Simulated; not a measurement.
**OsO4: one molecule under many settings**

Aim: run OsO4 under a spread of inputs, and see what each costs and gives.

The runs use an electronic-structure code, Gaussian basis; the settings change from run to run.

**1. The molecule**

The geometry comes from an earlier relaxation with PBE0-D4/def2-SVP; it is a stationary point. Os takes a core potential in def2 sets; no spin-orbit term is included.

5 atoms, charge 0, spin multiplicity 1.

Atoms are counted from 1 here; the program's logs count them from 0.

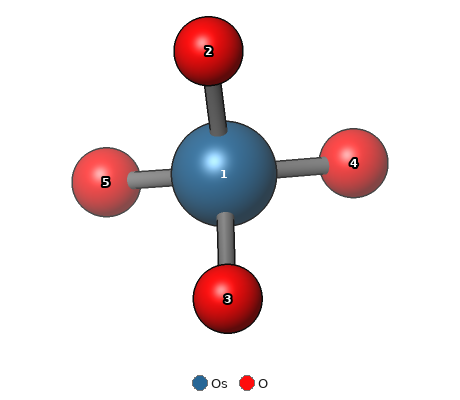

The geometry (osmium blue, oxygen red); atoms are numbered from 1 in the order of the file.

Coordinates:

```mol
O4Os
  3D, bonds by distance, orders not assigned

  5  4  0  0  0  0  0  0  0  0999 V2000
   -0.0000    0.0000    0.0000 Os  0  0
    0.0107   -0.0182    1.6924 O   0  0
    1.5921    0.0106   -0.5741 O   0  0
   -0.8052    1.3856   -0.5443 O   0  0
   -0.7976   -1.3781   -0.5740 O   0  0
  1  2  8  0
  1  3  8  0
  1  4  8  0
  1  5  8  0
M  END
```

**2. BLYP/def2-TZVP**

Set apart from the defaults: unrestricted orbitals, a grid of angular degree 11, D3(BJ) with three-body dispersion.

in.yaml reads:

```yaml
crystal:
  periodic: [false, false, false]
  atoms:
    - {symbol: Os, position_ang: [-0.000003, 0.000003, 0.000002]}
    - {symbol: O, position_ang: [0.010660, -0.018154, 1.692383]}
    - {symbol: O, position_ang: [1.592104, 0.010570, -0.574144]}
    - {symbol: O, position_ang: [-0.805207, 1.385649, -0.544271]}
    - {symbol: O, position_ang: [-0.797554, -1.378057, -0.573960]}
basis:
  gaussian: {orbitals: def2-TZVP, final_grid: {core_spheres: 5, valence_spheres: 4, degree: 11}}
magnetization: {spin_polarized: true, initial_magnetization: 0}
hamiltonian: {xc: {name: BLYP}, dispersion: d3bjatm}
scf: {omitted_lower_state_checks: [starts]}
output: {forces: true}
```

The run is started by

```
dft run in.yaml --threads 2 --pin off --events-out ev --progress --plain --max-ram 4352MiB
```

Standard output:

```text
Functional definition: BLYP
  name "BLYP"
  cite "Becke, Phys. Rev. A 38, 3098 (1988) doi:10.1103/PhysRevA.38.3098"
  cite "Lee, Yang & Parr, Phys. Rev. B 37, 785 (1988) doi:10.1103/PhysRevB.37.785"
  parameter beta = 0.0042
  parameter a = 0.04918
  parameter b = 0.132
  parameter c = 0.2533
  parameter d = 0.349
  exchange = b88_x(beta = beta)
  correlation = lyp_c(a = a, b = b, c = c, d = d)
these checks for a lower state are left out or cut short: starts
956 factors; their error is unknown
mean field evaluation 1: about -10621.7403 eV, gradient 1.1e2 eV
mean field evaluation 2: about -10356.1700 eV, gradient 2.8e2 eV
mean field evaluation 4: about -10658.6786 eV, gradient 2.4e1 eV
mean field evaluation 8: about -10660.6635 eV, gradient 7.0e-1 eV
mean field evaluation 16: about -10660.6712 eV, gradient 1.4e-2 eV
mean field -10660.67122875 eV, -391.7724415939 hartree, gradient 3.9e-5 eV, S^2 0.000000; 0 other end points of the search recorded, 0 dependent functions left out
the calculation of the forces begins
reference -10660.67152721 eV, -391.7724525622 hartree; 24, 24 occupied and 140, 140 virtual orbitals, 956 factors
Total energy: -10660.91741935 eV, -391.7814889319 hartree
Atom 0 at    -0.000003     0.000003     0.000002 Å, force    -0.000254     0.000364     0.000301 eV/Å
Atom 1 at     0.010660    -0.018154     1.692383 Å, force     0.009812    -0.016585     1.548025 eV/Å
Atom 2 at     1.592104     0.010570    -0.574144 Å, force     1.456923     0.009706    -0.525277 eV/Å
Atom 3 at    -0.805207     1.385649    -0.544271 Å, force    -0.736596     1.267313    -0.497853 eV/Å
Atom 4 at    -0.797554    -1.378057    -0.573960 Å, force    -0.729884    -1.260797    -0.525196 eV/Å
Dipole moment:     0.000004    -0.000006    -0.000004 e Å
Checks for a lower state left out: starts
```

Wall time 2.3 s (2 threads of Arm Neoverse V2, shared host).

Largest force 1.549 eV/Å, dipole 0.00 D, ⟨S²⟩ 0.000.

**3. wB97X-V/def2-SVP**

Set apart from the defaults: relativity set to scalar.

in.yaml reads:

```yaml
crystal:
  periodic: [false, false, false]
  atoms:
    - {symbol: Os, position_ang: [-0.000003, 0.000003, 0.000002]}
    - {symbol: O, position_ang: [0.010660, -0.018154, 1.692383]}
    - {symbol: O, position_ang: [1.592104, 0.010570, -0.574144]}
    - {symbol: O, position_ang: [-0.805207, 1.385649, -0.544271]}
    - {symbol: O, position_ang: [-0.797554, -1.378057, -0.573960]}
basis:
  gaussian: {orbitals: def2-SVP}
hamiltonian: {xc: {name: wB97X-V}, pseudopotentials: {relativity: scalar}}
```

Same command.

Standard output (excerpt; [...] marks lines left out):

```text
Functional definition: wB97X-V
  name "wB97X-V"
  cite "Mardirossian & Head-Gordon, Phys. Chem. Chem. Phys. 16, 9904 (2014) doi:10.1039/C3CP54374A"
  cite "Becke, J. Chem. Phys. 107, 8554 (1997) doi:10.1063/1.475007"
  cite "Vydrov & Van Voorhis, J. Chem. Phys. 133, 244103 (2010) doi:10.1063/1.3521275"
[...]
      + integral(e_c_pw_opposite_spin*poly(b97_u_opposite, cos0, cos1)) + vv10(b, c)
889 factors; their error is unknown
165 factors; integrals over basis functions are off by at most 5.0e-5 eV
[...]
mean field -10649.54384907 eV, -391.3635179334 hartree, gradient 6.4e-5 eV, S^2 0.000000; 0 other end points of the search recorded, 0 dependent functions left out
reference -10649.54384673 eV, -391.3635178474 hartree; 24, 24 occupied and 64, 64 virtual orbitals, 889 factors
Total energy: -10649.54384673 eV, -391.3635178474 hartree
Relativity: scalar
```

It took 4.7 s on 2 threads of Arm Neoverse V2, shared host.

**4. CAM-B3LYP/def2-TZVP**

This run has coordinates scaled by 1.12.

in.yaml reads:

```yaml
crystal:
  periodic: [false, false, false]
  atoms:
    - {symbol: Os, position_ang: [-0.000003, 0.000003, 0.000002]}
    - {symbol: O, position_ang: [0.011939, -0.020333, 1.895469]}
    - {symbol: O, position_ang: [1.783156, 0.011839, -0.643042]}
    - {symbol: O, position_ang: [-0.901832, 1.551926, -0.609583]}
    - {symbol: O, position_ang: [-0.893261, -1.543424, -0.642835]}
basis:
  gaussian: {orbitals: def2-TZVP}
hamiltonian: {xc: {name: CAM-B3LYP}}
```

The command is unchanged.

Standard output (excerpt; [...] marks lines left out):

```text
Functional definition: CAM-B3LYP
  name "CAM-B3LYP"
  cite "Yanai, Tew & Handy, Chem. Phys. Lett. 393, 51 (2004) doi:10.1016/j.cplett.2004.06.011"
  cite "Iikura, Tsuneda, Yanai & Hirao, J. Chem. Phys. 115, 3540 (2001) doi:10.1063/1.1383587"
  cite "Becke, Phys. Rev. A 38, 3098 (1988) doi:10.1103/PhysRevA.38.3098"
  cite "Lee, Yang & Parr, Phys. Rev. B 37, 785 (1988) doi:10.1103/PhysRevB.37.785"
  cite "Vosko, Wilk & Nusair, Can. J. Phys. 58, 1200 (1980) doi:10.1139/p80-159"
[...]
  # Exact exchange under (alpha + beta erf(omega r))/r, Becke's under what is left of 1/r.
[...]
983 factors; their error is unknown
198 factors; integrals over basis functions are off by at most 1.2e-4 eV
[...]
mean field -10651.36566288 eV, -391.4304683558 hartree, gradient 4.5e-5 eV, S^2 0.000000; 0 other end points of the search recorded, 0 dependent functions left out
reference -10651.36577886 eV, -391.4304726179 hartree; 24, 24 occupied and 140, 140 virtual orbitals, 983 factors
Total energy: -10651.36577886 eV, -391.4304726179 hartree
```

It took 3 s on 2 threads of Arm Neoverse V2, shared host.

**5. SVWN5/def2-TZVPP**

Set apart from the defaults: a grid of angular degree 47.

in.yaml reads:

```yaml
crystal:
  periodic: [false, false, false]
  atoms:
    - {symbol: Os, position_ang: [-0.000003, 0.000003, 0.000002]}
    - {symbol: O, position_ang: [0.010660, -0.018154, 1.692383]}
    - {symbol: O, position_ang: [1.592104, 0.010570, -0.574144]}
    - {symbol: O, position_ang: [-0.805207, 1.385649, -0.544271]}
    - {symbol: O, position_ang: [-0.797554, -1.378057, -0.573960]}
basis:
  gaussian: {orbitals: def2-TZVPP, final_grid: {core_spheres: 20, valence_spheres: 16, degree: 47}}
hamiltonian: {xc: {name: SVWN5}}
output: {forces: true}
```

Launched as before.

Standard output (excerpt; [...] marks lines left out):

```text
Functional definition: SVWN5
  name "SVWN5"
  cite "Dirac, Proc. Camb. Phil. Soc. 26, 376 (1930) doi:10.1017/S0305004100016108"
  cite "Slater, Phys. Rev. 81, 385 (1951) doi:10.1103/PhysRev.81.385"
  cite "Vosko, Wilk & Nusair, Can. J. Phys. 58, 1200 (1980) doi:10.1139/p80-159"
[...]
943 factors; their error is unknown
[...]
mean field -10601.59699182 eV, -389.6015034288 hartree, gradient 5.9e-5 eV, S^2 0.000000; 0 other end points of the search recorded, 0 dependent functions left out
[...]
reference -10601.59702772 eV, -389.6015047480 hartree; 24, 24 occupied and 156, 156 virtual orbitals, 943 factors
Total energy: -10601.59702772 eV, -389.6015047480 hartree
Atom 0 at    -0.000003     0.000003     0.000002 Å, force    -0.000268     0.000357     0.000301 eV/Å
Atom 1 at     0.010660    -0.018154     1.692383 Å, force     0.003436    -0.005748     0.537295 eV/Å
Atom 2 at     1.592104     0.010570    -0.574144 Å, force     0.506045     0.003385    -0.182396 eV/Å
Atom 3 at    -0.805207     1.385649    -0.544271 Å, force    -0.255689     0.439796    -0.172801 eV/Å
Atom 4 at    -0.797554    -1.378057    -0.573960 Å, force    -0.253524    -0.437790    -0.182400 eV/Å
Dipole moment:     0.000005    -0.000006    -0.000006 e Å
```

Wall time 2.5 s (2 threads of Arm Neoverse V2, shared host).

Largest force 0.538 eV/Å, dipole 0.00 D.

**6. wB97X/def2-SVP**

Set apart from the defaults: charge +1, multiplicity 2, finite nuclei.

Edit in.yaml of step 5 so:

```diff
@@ -9,4 +9,6 @@
 basis:
-  gaussian: {orbitals: def2-TZVPP, final_grid: {core_spheres: 20, valence_spheres: 16, degree: 47}}
-hamiltonian: {xc: {name: SVWN5}}
+  gaussian: {orbitals: def2-SVP, nuclear_model: gaussian}
+total_charge: 1
+magnetization: {spin_polarized: true, initial_magnetization: 1}
+hamiltonian: {xc: {name: wB97X}}
 output: {forces: true}
```

Launched as before.

Standard output (excerpt; [...] marks lines left out):

```text
Functional definition: wB97X
  name "wB97X"
  cite "Chai & Head-Gordon, J. Chem. Phys. 128, 084106 (2008) doi:10.1063/1.2834918"
  cite "Becke, J. Chem. Phys. 107, 8554 (1997) doi:10.1063/1.475007"
[...]
  # The coefficients of nought are those of the uniform gas.
[...]
      + exact_x_lr(omega)
[...]
      + integral(e_c_pw_opposite_spin*poly(b97_u_opposite, 1, cos1, cos2, cos3, cos4))
820 factors; integrals over basis functions are off by at most 1.2e-3 eV
165 factors; integrals over basis functions are off by at most 5.0e-5 eV
[...]
mean field -10633.43079451 eV, -390.7713740999 hartree, gradient 1.4e-5 eV, S^2 0.892211; 6 other end points of the search recorded, 0 dependent functions left out
[...]
reference -10633.43075728 eV, -390.7713727316 hartree; 24, 23 occupied and 64, 65 virtual orbitals, 820 factors
Total energy: -10633.43075728 eV, -390.7713727316 hartree
Atom 0 at    -0.000003     0.000003     0.000002 Å, force     2.740171    -4.716188    -3.959494 eV/Å
Atom 1 at     0.010660    -0.018154     1.692383 Å, force    -0.250832     0.432101     2.959810 eV/Å
Atom 2 at     1.592104     0.010570    -0.574144 Å, force    -1.804236     0.099836     0.720891 eV/Å
Atom 3 at    -0.805207     1.385649    -0.544271 Å, force    -1.491780     2.567022    -0.441838 eV/Å
Atom 4 at    -0.797554    -1.378057    -0.573960 Å, force     0.806677     1.617228     0.720631 eV/Å
Dipole moment:    -0.102353     0.176159     0.147895 e Å
```

Wall time 21 s (2 threads of Arm Neoverse V2, shared host).

Largest force 6.740 eV/Å, ⟨S²⟩ 0.892. The spin excess of 0.14 shows a contaminated determinant.

**7. BLYP/def2-TZVPP**

Options: coordinates scaled by 1.05, D4 dispersion, the search for lower states set to off.

in.yaml reads:

```yaml
crystal:
  periodic: [false, false, false]
  atoms:
    - {symbol: Os, position_ang: [-0.000003, 0.000003, 0.000002]}
    - {symbol: O, position_ang: [0.011193, -0.019062, 1.777002]}
    - {symbol: O, position_ang: [1.671709, 0.011099, -0.602852]}
    - {symbol: O, position_ang: [-0.845467, 1.454931, -0.571484]}
    - {symbol: O, position_ang: [-0.837432, -1.446960, -0.602658]}
basis:
  gaussian: {orbitals: def2-TZVPP}
hamiltonian: {xc: {name: BLYP}, dispersion: d4}
scf: {lower_state_search: off}
output: {forces: true}
```

The command is unchanged.

Standard output (excerpt; [...] marks lines left out):

```text
Functional definition: BLYP
  name "BLYP"
  cite "Becke, Phys. Rev. A 38, 3098 (1988) doi:10.1103/PhysRevA.38.3098"
  cite "Lee, Yang & Parr, Phys. Rev. B 37, 785 (1988) doi:10.1103/PhysRevB.37.785"
[...]
943 factors; their error is unknown
[...]
mean field -10660.78602170 eV, -391.7766601573 hartree, gradient 4.9e-6 eV, S^2 0.000000; 0 other end points of the search recorded, 0 dependent functions left out
[...]
reference -10660.78633649 eV, -391.7766717255 hartree; 24, 24 occupied and 156, 156 virtual orbitals, 943 factors
Total energy: -10661.05073339 eV, -391.7863881323 hartree
Atom 0 at    -0.000003     0.000003     0.000002 Å, force    -0.000121     0.000189     0.000182 eV/Å
Atom 1 at     0.011193    -0.019062     1.777002 Å, force    -0.014591     0.024933    -2.322467 eV/Å
Atom 2 at     1.671709     0.011099    -0.602852 Å, force    -2.184480    -0.014478     0.787850 eV/Å
Atom 3 at    -0.845467     1.454931    -0.571484 Å, force     1.104928    -1.901607     0.746898 eV/Å
Atom 4 at    -0.837432    -1.446960    -0.602658 Å, force     1.094265     1.890963     0.787536 eV/Å
Dipole moment:     0.000003    -0.000005    -0.000005 e Å
Checks for a lower state left out: stability, starts, cluster_reference, orbital_swaps, neighbouring_geometries, increment
```

Run time: 1.9 s. Hardware: 2 threads of Arm Neoverse V2, shared host.

Largest force 2.323 eV/Å, dipole 0.00 D.

[end of part 1 of 2]
